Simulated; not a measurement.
## Lattice dynamics of Li2O (Fm-3m)

The cell of Li2O (Fm-3m) is at rest. What are its phonons? After the zone centre comes a 4×4×4 q mesh on a 8×8×8 k mesh.

Method: DFT PBE, scalar-relativistic, plane waves, PAW.

The experiments to compare with:

For Li2O, antifluorite (reference compound, spectrum in the supplementary information), “Metastable Cation-Disordered Niobium Tungsten Oxides as Li-ion Battery Anode Materials” (2023, arxiv:2306.08735) gives, by Raman spectroscopy: Raman mode (T2g) about 520 cm⁻¹ [reference compound quoted in passing for comparison; spectrum shown only in the …].

Most raw output is cut from this account.

### Step 1. The starting structure

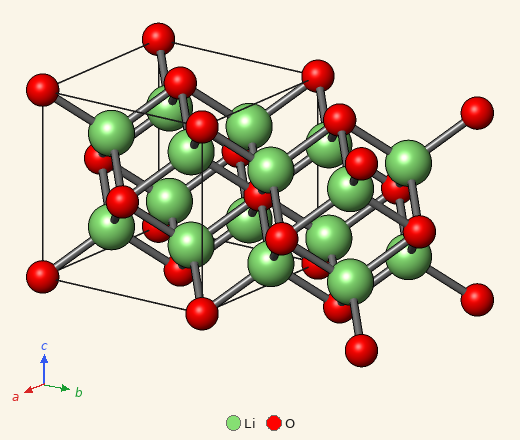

Start, viewed from a free direction; lithium green, oxygen red. 1×2×1 cells are drawn. This picture shows the conventional cell, with its axes. Some periodic images of atoms are drawn too.

### Step 2. Zone-centre response

The cell comes from relaxations at this level that are not shown. The zone centre comes first: it holds the modes that light can see, as far as symmetry allows. The response to a homogeneous field gives the Born charges and the dielectric tensor.

input.yaml reads:

```yaml
crystal:
  lattice:
    - [0.0, 2.3130253884, 2.3130253884]
    - [2.3130253884, 0.0, 2.3130253884]
    - [2.3130253884, 2.3130253884, 0.0]
  atoms:
    - { symbol: Li, position: [0.25, 0.25, 0.25] }
    - { symbol: Li, position: [0.75, 0.75, 0.75] }
    - { symbol: O, position: [0.0, 0.0, 0.0] }
kpoints:
  mp_grid: { grid: [8, 8, 8] }
hamiltonian:
  xc: pbe
scf:
  occupations: { method: fixed }
output:
  eigenvalues: true
phonons:
  method: dfpt
  dielectric: true
  rigid_motions: translations
```

Command:

```bash
> dft run input.yaml --threads 4 --pin off --max-ram 7168MiB --backend cpu --events-out ev --progress --plain --runs-dir out
```

It took 2.4 s on 4 threads of Arm Neoverse V2, shared host; peak memory 0.36 GiB.

Numbers from this step:

| Property | Result |
| --- | --- |
| gap on the k-mesh | 4.984 eV |
| volume per atom | 8.250 Å³ |
| sum-rule residual before enforcement | 5.14e-4 eV/Å² |
| miss of the charge sum rule | 3.45e-6 e |
| point group | m-3m |
| highest optical mode at the zone centre (no LO-TO term) | 519.4 cm⁻¹ |
| lowest optical zone-centre mode | 422.2 cm⁻¹ |
| mean high-frequency dielectric constant | 2.916 |
| largest Born charge (third of the trace) | -1.810 e |
| mean static dielectric constant | 7.835 |
| top of the zone-centre spectrum with the field | 692.1 cm⁻¹ |

Without the LO-TO term. Patterns of degenerate modes are one choice out of their space. The modes at Γ (shares of kinetic energy by element, %):

| mode | frequency (cm⁻¹) | symmetry | Li % | O % |
| --- | --- | --- | --- | --- |
| 1 | 0.0 | acoustic | 46 | 54 |
| 2 | 0.0 | acoustic | 46 | 54 |
| 3 | 0.0 | acoustic | 46 | 54 |
| 4 | 422.2 | T1u | 54 | 46 |
| 5 | 422.2 | T1u | 54 | 46 |
| 6 | 422.2 | T1u | 54 | 46 |
| 7 | 519.4 | T2g | 100 | 0 |
| 8 | 519.4 | T2g | 100 | 0 |
| 9 | 519.4 | T2g | 100 | 0 |

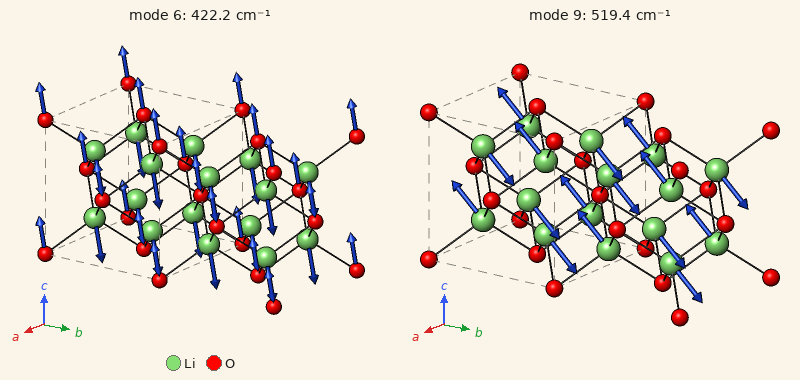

Displacement patterns of modes 6 and 9 at Γ; arrows are exaggerated. 1×2×1 conventional cells are drawn. Some periodic images of atoms are drawn too.

Optical modes at the zone centre, without and with the macroscopic field of the longitudinal modes; each column is sorted by frequency, so a row need not hold one and the same mode. Modes with and without the field, by row:

| rank among optical modes | no field (cm⁻¹) | q along (1, 0, 0) (cm⁻¹) |
| --- | --- | --- |
| 1 | 422.2 | 422.2 |
| 2 | 422.2 | 422.2 |
| 3 | 422.2 | 519.4 |
| 4 | 519.4 | 519.4 |
| 5 | 519.4 | 519.4 |
| 6 | 519.4 | 692.1 |

Born charge (rows field, columns displacement) (e), principal values of the symmetric part by kind of site:

| atom | atoms with these values | low | middle | high | mean |
| --- | --- | --- | --- | --- | --- |
| Li1 | 2 | 0.91 | 0.91 | 0.91 | 0.91 |
| O3 | 1 | -1.81 | -1.81 | -1.81 | -1.81 |

In full for O3:

```
-1.81  0.00  0.00
 0.00 -1.81  0.00
 0.00  0.00 -1.81
```

High-frequency dielectric tensor:

```
2.92 0.00 0.00
0.00 2.92 0.00
0.00 0.00 2.92
```

Static dielectric tensor (ions relaxed, fixed cell):

```
7.84 0.00 0.00
0.00 7.84 0.00
0.00 0.00 7.84
```

Transverse modes. Infrared lines, with heights relative to the strongest:

| position (cm⁻¹) | label | relative intensity |
| --- | --- | --- |
| 422 | T1u | 100 |
| 519 | T2g | 0.0 |

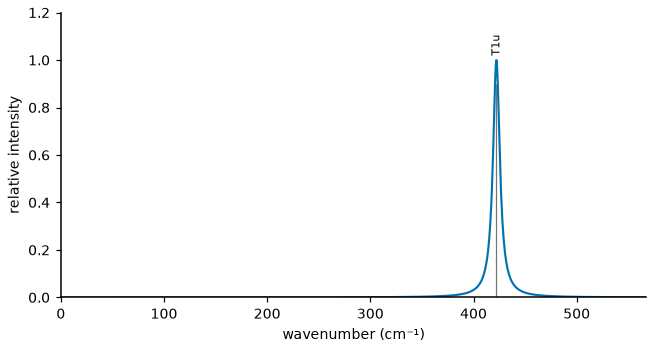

The infrared spectrum, broadened with Lorentzians of width 8 cm⁻¹; bars mark the lines.

Before it was imposed, the acoustic sum rule was missed by 5.1e-4 eV/Å² and the charge sum rule by 3.5e-6 e. Small misses are needed for a sound result but don't prove that mesh and cutoff are converged. The lowest optical mode is real, 422 cm⁻¹.

### Step 3. Response at finite wavevector

Stability and thermal properties need the whole zone. Linear response on a 4×4×4 q mesh gives force constants as far as a supercell of that size would, and the tensors from the zone-centre run are typed in so that the long-range dipole term is interpolated apart.

input.yaml, the sections that differ from step 2:

```yaml
phonons:
  method: dfpt
  qmesh: [4, 4, 4]
  temperatures: { t_max: 1000, t_step: 50 }
  qpath:
    path:
      - [[0.0, 0.0, 0.0], [0.5, 0.0, 0.5], [0.625, 0.25, 0.625]]
      - [[0.375, 0.375, 0.75], [0.0, 0.0, 0.0], [0.5, 0.5, 0.5], [0.5, 0.25, 0.75], [0.5, 0.0, 0.5]]
    npoints: 10
  non_analytic_term:
    high_frequency_dielectric_tensor: [[2.916, 0.0, 0.0], [0.0, 2.916, 0.0], [0.0, 0.0, 2.916]]
    born_effective_charges:
      - { species: Li, tensor: [[0.9052, 0.0, 0.0], [0.0, 0.9052, 0.0], [0.0, 0.0, 0.9052]] }
      - { species: Li, tensor: [[0.9052, 0.0, 0.0], [0.0, 0.9052, 0.0], [0.0, 0.0, 0.9052]] }
      - { species: O, tensor: [[-1.8105, 0.0, 0.0], [0.0, -1.8105, 0.0], [0.0, 0.0, -1.8105]] }
    source: "zone-centre run at this cell"
# crystal, kpoints, hamiltonian, scf, output: as in step 2
```

The job ended after 22 s (4 threads; peak memory 0.61 GiB; 83 s of CPU time).

This step gave:

| Quantity | Value |
| --- | --- |
| sum-rule residual before enforcement | 7.40e-5 eV/Å² |
| lowest frequency on the path | 0 cm⁻¹ |
| highest frequency on the path or at a solved wavevector | 714.4 cm⁻¹ |
| mean frequency | 419.4 cm⁻¹ |
| Debye temperature (second moment) | 819 K |
| logarithmic mean frequency | 394.7 cm⁻¹ |
| lowest mode on the q mesh (acoustic modes at Γ apart) | 173.1 cm⁻¹ |
| zero-point energy per atom | 78 meV |
| heat capacity at 300 K | 17.84 J/(mol atoms K) |
| vibrational entropy at 300 K | 13.08 J/(mol atoms K) |

Frequencies (cm⁻¹) solved at each irreducible wavevector; negative means imaginary. Frequencies by wavevector, by row:

| q in reciprocal lattice units | star | mode 1 | mode 2 | mode 3 | mode 4 | mode 5 | mode 6 | mode 7 | mode 8 | mode 9 |
| --- | --- | --- | --- | --- | --- | --- | --- | --- | --- | --- |
| 0 0 0 | 1 | 0 | 0 | 0 | 422.2 | 422.2 | 422.2 | 519.4 | 519.4 | 519.4 |
| 0 0 0.25 | 8 | 183.9 | 183.9 | 257.8 | 424.7 | 424.7 | 497.2 | 497.2 | 519.7 | 652 |
| 0 0 -0.5 | 4 | 275 | 275 | 394.2 | 440.1 | 440.1 | 452.9 | 452.9 | 554.7 | 557.3 |
| 0 0.25 0.25 | 6 | 173.1 | 173.1 | 326.9 | 396.9 | 396.9 | 398.5 | 547.3 | 547.3 | 699.7 |
| 0 0.25 -0.5 | 24 | 275.2 | 292.7 | 313.3 | 369.4 | 375.3 | 442.8 | 536.5 | 563.6 | 659.1 |
| 0 0.25 -0.25 | 12 | 220 | 284.6 | 369.1 | 397.1 | 407.3 | 442.8 | 477.7 | 579.8 | 628.1 |
| 0 -0.5 -0.5 | 3 | 215.1 | 260.5 | 260.5 | 356.5 | 356.5 | 460.1 | 573.5 | 573.5 | 714.4 |
| 0.25 -0.5 -0.25 | 6 | 233.1 | 244.4 | 362.4 | 409.5 | 409.5 | 451 | 451 | 625.2 | 648 |

Interpolated from a 4×4×4 q mesh, with the LO-TO term (at Γ the limit along the path; where Γ stands inside the path, tables give the limit on arrival). Phonon branches along the path, in cm⁻¹:

| point | branch 1 | branch 2 | branch 3 | branch 4 | branch 5 | branch 6 | branch 7 | branch 8 | branch 9 |
| --- | --- | --- | --- | --- | --- | --- | --- | --- | --- |
| Γ | 0 | 0 | 0 | 422 | 422 | 519 | 519 | 519 | 692 |
| X | 215 | 260 | 260 | 356 | 356 | 460 | 574 | 574 | 714 |
| U | 227 | 311 | 326 | 339 | 396 | 440 | 544 | 574 | 671 |
| jump to K | 227 | 311 | 326 | 339 | 396 | 440 | 544 | 574 | 671 |
| Γ | 0 | 0 | 0 | 422 | 422 | 519 | 519 | 519 | 692 |
| L | 275 | 275 | 394 | 440 | 440 | 453 | 453 | 555 | 557 |
| W | 233 | 244 | 362 | 410 | 410 | 451 | 451 | 625 | 648 |
| X | 215 | 260 | 260 | 356 | 356 | 460 | 574 | 574 | 714 |

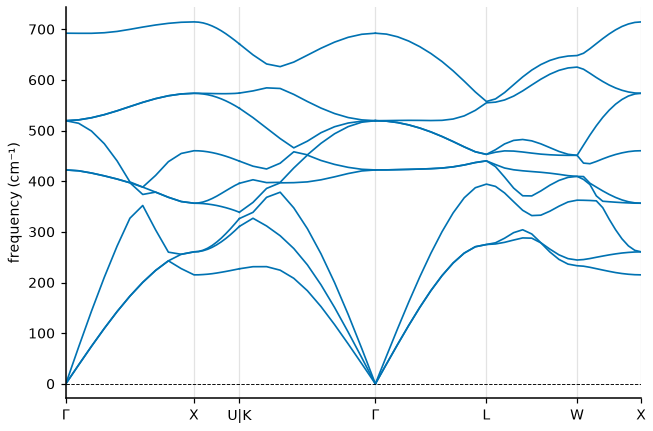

Phonon branches along the path.

The phonon density of states has structure finer than the step of the table below, so its rows give means over 50 cm⁻¹, whole bins alone (the curve runs from 5 to 715 cm⁻¹). Peaks (cm⁻¹: height): 255.0: 0.0222, 405.0: 0.0365, 445.0: 0.0314, 575.0: 0.0208, 645.0: 0.0130.

Tetrahedra on a 24×24×24 mesh, mean over bins of 10 cm-1. Interpolated from a 4×4×4 q mesh. The phonon density of states by wavenumber; means over each step:

| wavenumber (cm⁻¹) | phonon density of states (1/cm⁻¹/cell) |
| --- | --- |
| 50 | 2.7e-4 |
| 100 | 0.00109 |
| 150 | 0.00276 |
| 200 | 0.00691 |
| 250 | 0.0207 |
| 300 | 0.0159 |
| 350 | 0.0195 |
| 400 | 0.0309 |
| 450 | 0.0227 |
| 500 | 0.0140 |
| 550 | 0.0171 |
| 600 | 0.0116 |
| 650 | 0.0114 |

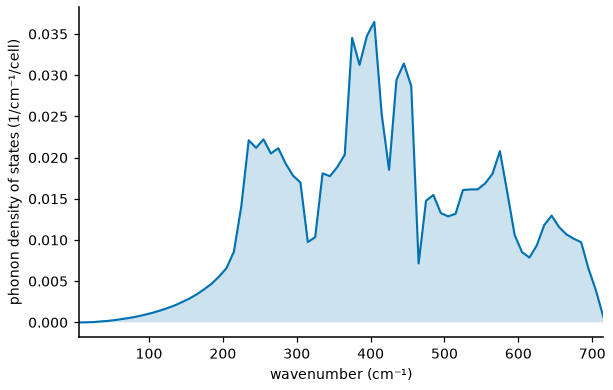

Phonon density of states, plotted against wavenumber.

The partial phonon density of states has structure finer than the step of the table below, so its rows give means over 50 cm⁻¹, whole bins alone (the curve runs from -10 to 746 cm⁻¹). Peaks (cm⁻¹: height): Li 237.1: 0.0165, 408.2: 0.0161, 455.8: 0.0172, 574.6: 0.0188, 645.9: 0.0107; O 284.7: 0.00919, 398.7: 0.0209, 441.5: 0.0170.

Phonopy on the run's constants, 21x21x21 mesh, Gaussian sigma 5.4 cm-1. Interpolated from a 4×4×4 q mesh. The partial phonon density of states by wavenumber; means over each step; values in 1/cm⁻¹/cell:

| wavenumber (cm⁻¹) | Li | O |
| --- | --- | --- |
| 50 | 1.4e-4 | 1.6e-4 |
| 100 | 5.0e-4 | 5.6e-4 |
| 150 | 0.00135 | 0.00140 |
| 200 | 0.00420 | 0.00294 |
| 250 | 0.0149 | 0.00558 |
| 300 | 0.00869 | 0.00740 |
| 350 | 0.00818 | 0.0115 |
| 400 | 0.0138 | 0.0168 |
| 450 | 0.0140 | 0.00890 |
| 500 | 0.0132 | 5.5e-4 |
| 550 | 0.0166 | 5.8e-4 |
| 600 | 0.0107 | 8.8e-4 |
| 650 | 0.00939 | 0.00185 |
| 700 | 0.00434 | 9.0e-4 |

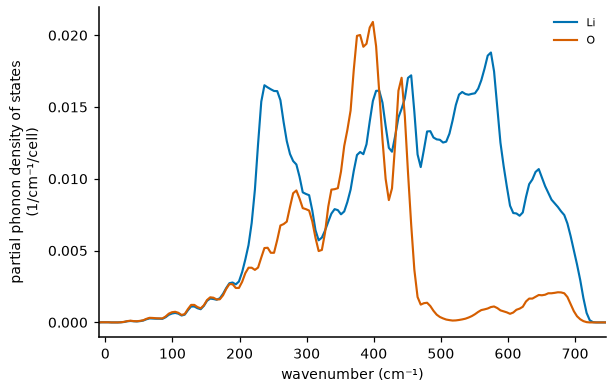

Partial phonon density of states against wavenumber.

Harmonic thermodynamic functions per atom, from the density of states. Interpolated from a 4×4×4 q mesh. Thermodynamic functions, by row:

| T (K) | F_vib (meV/atom) | S (J/mol-atom/K) | C_V (J/mol-atom/K) |
| --- | --- | --- | --- |
| 0 | 78 | 0 | 0 |
| 50 | 77.98 | 0.13 | 0.464 |
| 100 | 77.67 | 1.318 | 3.85 |
| 200 | 73.65 | 6.841 | 12.69 |
| 300 | 63.29 | 13.08 | 17.84 |
| 400 | 46.8 | 18.61 | 20.48 |
| 500 | 24.99 | 23.35 | 21.93 |
| 600 | -1.38 | 27.43 | 22.78 |
| 700 | -31.7 | 30.99 | 23.32 |
| 800 | -65.48 | 34.13 | 23.69 |
| 900 | -102.3 | 36.94 | 23.94 |
| 1000 | -141.9 | 39.47 | 24.13 |

Harmonic mean-square displacement, third of the trace. Interpolated from a 4×4×4 q mesh. Mean square displacements, by row:

| T (K) | Li1 U_eq (Å²) | Li2 U_eq (Å²) | O3 U_eq (Å²) |
| --- | --- | --- | --- |
| 0 | 0.00627 | 0.00627 | 0.0032 |
| 100 | 0.00663 | 0.00663 | 0.00347 |
| 300 | 0.01014 | 0.01014 | 0.00574 |
| 600 | 0.01762 | 0.01762 | 0.01029 |

Symmetry leaves 8 wavevectors to solve. The lowest mode among them, the acoustic zeros apart, lies at q = (0, 0.25, 0.25) and is real, 173 cm⁻¹.

### Step 4. Finite displacements in a supercell

Finite displacements in a 2×2×2 supercell give force constants from forces alone. They are exact at the wavevectors that the supercell holds, where they check the linear-response result.

input.yaml: that of step 3 with these lines changed.

```diff
@@ -18,4 +18,4 @@
 phonons:
-  method: dfpt
-  qmesh: [4, 4, 4]
+  method: fd
+  supercell: [2, 2, 2]
   temperatures: { t_max: 1000, t_step: 50 }
```

The job ended after 8.1 s (4 threads; peak memory 0.72 GiB).

Numbers from this step:

- atoms in the supercell: 24
- sum-rule residual before enforcement: 2.40e-4 eV/Å²

Interpolated from a 2×2×2 supercell, rough between the solved points, with the LO-TO term (at Γ the limit along the path; where Γ stands inside the path, tables give the limit on arrival). The phonon branches at the labelled points (cm⁻¹):

| point | branch 1 | branch 2 | branch 3 | branch 4 | branch 5 | branch 6 | branch 7 | branch 8 | branch 9 |
| --- | --- | --- | --- | --- | --- | --- | --- | --- | --- |
| Γ | 0 | 0 | 0 | 422 | 422 | 519 | 519 | 519 | 692 |
| X | 215 | 260 | 260 | 356 | 356 | 460 | 574 | 574 | 714 |
| U | 221 | 307 | 336 | 342 | 388 | 427 | 547 | 578 | 676 |
| jump to K | 221 | 307 | 336 | 342 | 388 | 427 | 547 | 578 | 676 |
| Γ | 0 | 0 | 0 | 422 | 422 | 519 | 519 | 519 | 692 |
| L | 275 | 275 | 394 | 440 | 440 | 453 | 453 | 555 | 557 |
| W | 212 | 258 | 360 | 402 | 402 | 450 | 450 | 636 | 652 |
| X | 215 | 260 | 260 | 356 | 356 | 460 | 574 | 574 | 714 |

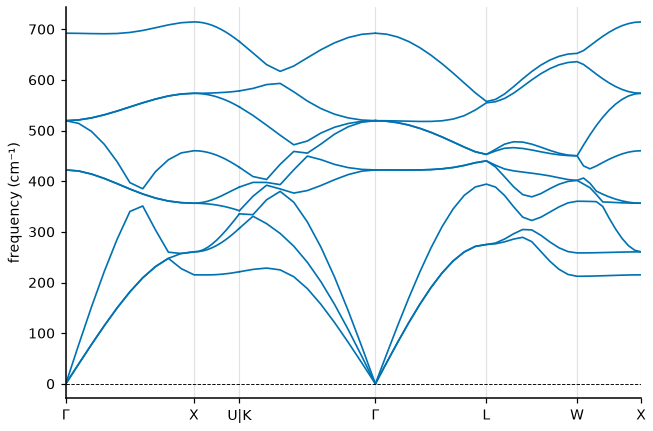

Phonon branches along the path.

The phonon density of states has structure finer than the step of the table below, so its rows give means over 50 cm⁻¹, whole bins alone (the curve runs from 5 to 715 cm⁻¹). Peaks (cm⁻¹: height): 235.0: 0.0210, 265.0: 0.0224, 375.0: 0.0398, 435.0: 0.0317, 575.0: 0.0176.

Tetrahedra on a 24×24×24 mesh, mean over bins of 10 cm-1. Interpolated from a 2×2×2 supercell, rough between the solved points. The phonon density of states by wavenumber; means over each step:

| wavenumber (cm⁻¹) | phonon density of states (1/cm⁻¹/cell) |
| --- | --- |
| 50 | 2.3e-4 |
| 100 | 9.5e-4 |
| 150 | 0.00244 |
| 200 | 0.00770 |
| 250 | 0.0192 |
| 300 | 0.0169 |
| 350 | 0.0226 |
| 400 | 0.0295 |
| 450 | 0.0212 |
| 500 | 0.0140 |
| 550 | 0.0159 |
| 600 | 0.0132 |
| 650 | 0.0111 |

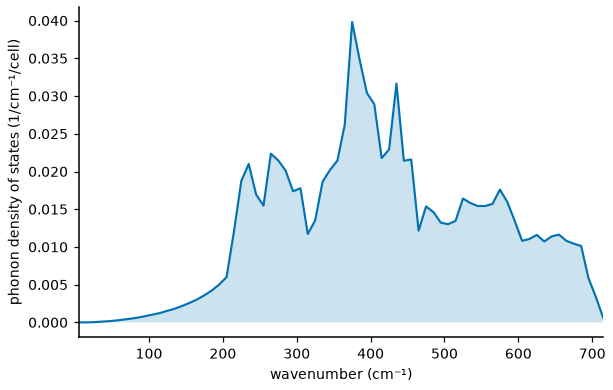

Phonon density of states against wavenumber.

At Γ the two methods differ by at most 0.0 cm⁻¹.

### Step 5. Outcome

```yaml
space_group_within_0p01_a: Fm-3m
volume_per_atom: 8.25 Å³
gap_on_the_k_mesh: 4.98 eV
highest_optical_mode_at_the_zone_centre_no_lo_to_term: 519 cm⁻¹
top_of_the_zone_centre_spectrum_with_the_field: 692 cm⁻¹
lowest_optical_zone_centre_mode: 422 cm⁻¹
mean_high_frequency_dielectric_constant: 2.92
mean_static_dielectric_constant: 7.84
largest_born_charge_third_of_the_trace: -1.81 e
lowest_mode_on_the_q_mesh_acoustic_modes_at_gamma_apart: 173 cm⁻¹
highest_frequency_on_the_path_or_at_a_solved_wavevector: 714 cm⁻¹
zero_point_energy_per_atom: 78 meV
heat_capacity_at_300_k: 17.8 J/(mol atoms K)
vibrational_entropy_at_300_k: 13.1 J/(mol atoms K)
debye_temperature_second_moment: 819 K
imaginary_modes_on_the_4x4x4_q_mesh: none
```

What this shows: The structure is a minimum as far as tested: no mode is imaginary at the 8 irreducible wavevectors of the 4×4×4 mesh, and the softest away from the acoustic zeros lies at 173 cm⁻¹. Without the field, the optical modes at Γ span 422 to 519 cm⁻¹. The highest mode in this list at Γ, 519.4 cm⁻¹, is mostly motion of Li (100 % of the kinetic energy). With the macroscopic field of the longitudinal modes the top of the zone-centre spectrum lies at 692 cm⁻¹, against 519 cm⁻¹ without it. Lattice motion raises the mean dielectric constant from 2.916 to 7.835. The strongest infrared line is at 422 cm⁻¹. Finite displacements and linear response differ by 0.0 cm⁻¹ in the highest zone-centre mode. The program warns that the interpolation holds no quadrupole term, so branches close to Γ can be off in this crystal. These are harmonic frequencies at zero temperature: anharmonic shifts, linewidths and thermal expansion are left out.

Comparison with the measured values:

```
              quantity  measured      PBE, PAW
Raman mode, T2g (cm⁻¹)       520  519 (-0.1 %)
```

Measured values from arxiv:2306.08735 (2023).

**Verdict.** The Raman mode is off by -0.1 %: good agreement. The grades are ours: good and fair within 3 and 7 % for the Raman mode. Zero-point motion and thermal motion are not in the computed Raman mode.

[Logs are printed without paths, hosts, clocks, repeated set-up lines and the standing remarks that a program may print on its own settings, such as how far it seeks lower states.]

[Hosts, paths, dates, database ids (printed as entryN), source tags and the programs' standing remarks are cut or masked in the printed files.]
